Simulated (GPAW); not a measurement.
# GaN with and without local fields

GaN (space group P6₃mc, No. 186); a = 3.180 Å and c = 5.166 Å. The run used PBE in GPAW, with local fields in the random-phase approximation (RPA), on a mesh of 12 × 12 × 6 k-points, with Lorentzian lines of 0.24 eV full width, widened afterwards by a Gaussian of 0.49 eV to dampen the ripples of the k-mesh. The field points across the optic axis.

The dashed curve comes from the same bands and matrix elements, but takes the inner field as uniform.

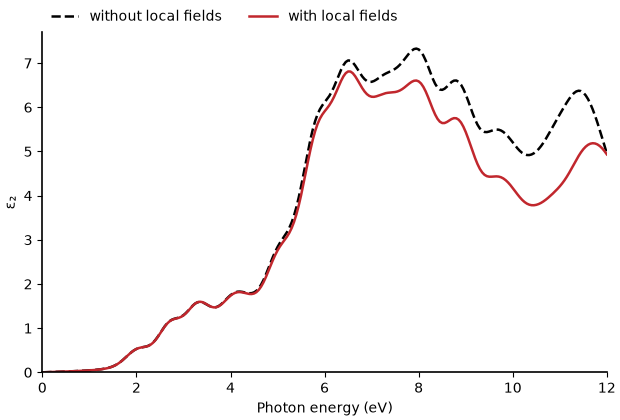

Local fields take the electrons' dielectric constant ε∞ from 5.72 to 5.45, a change of −4.7 %. Over the range shown they shrink the area under ε₂ by 11 %.

Weak waves in the curves can still stem from the k-mesh. The attraction between electron and hole is left out; it would move strength to lower energies. Since PBE tends to underestimate gaps, a measured spectrum probably starts at higher energy, and what the run absorbs below the true gap is an error of the functional.

Unless a measurement is named, the values are calculated.

Measured cost of this study's runs, whether or not they are used above (GPAW, PBE, GaN, 4 atoms, cutoff 550 eV), all on 1 thread of Arm Neoverse V1, shared host:

| run | k-mesh | local-field cutoff | wall time |
| --- | --- | --- | --- |
| SCF | 9×9×5 | – | 16 s |
| states at fixed density | 12×12×6 | – | 1.8 min |
| dielectric function | 12×12×6 | 70 eV | 14 s |

Each time is that of one step. Some steps read the files of earlier runs, which need not all be listed here.
